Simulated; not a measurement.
# InSe: electron bands, by element

Two layers of InSe; a = 4.000 Å in the plane. A PBE calculation with spin–orbit coupling by the program (a plane-wave cutoff of 600 eV and 12 × 12 × 1 k-points). The size of the dots shows how much of each state lies on each element, as shares of the weight projected on atoms.

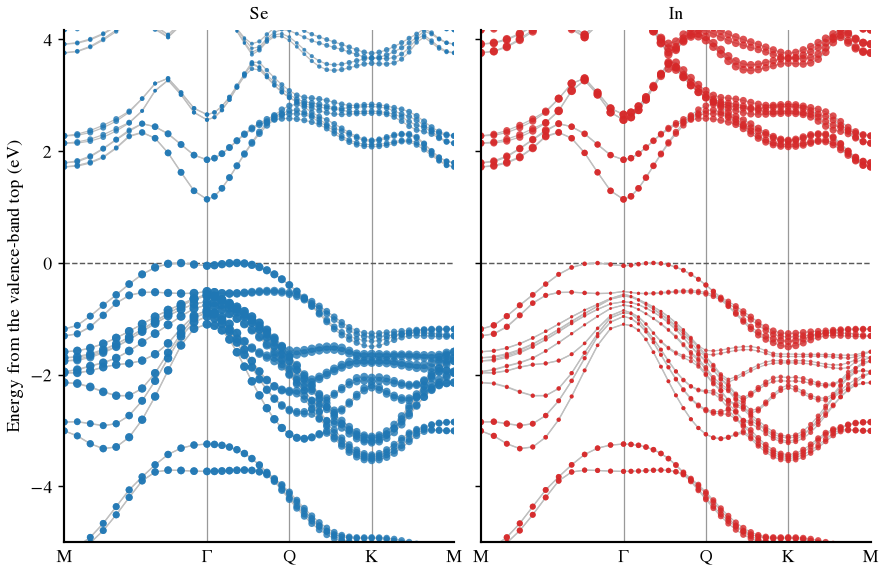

At the valence-band top, between Γ and Q (about 36 % of the way from Γ), 78 % of the weight lies on Se and 22 % on In. At the conduction-band bottom, at Γ, 53 % of the weight lies on In and 47 % on Se. On the lines shown, the highest filled state is between Γ and Q (about 36 % of the way from Γ), the lowest empty one at Γ. That makes an indirect gap of 1.14 eV. Vertical transitions start at 1.19 eV, at Γ. Another maximum, between Γ and M (about 18 % of the way from Γ), lies only 2 meV lower. PBE as a rule gives too small a gap, so the measured one is probably larger.

The run (SCF, fields at the nuclei and bands, PBE+D3(BJ), spin-orbit, InSe, 8 atoms, k-mesh 12×12×1, cutoff 600 eV) took 11 min on 4 threads of Arm Neoverse V2, shared host.
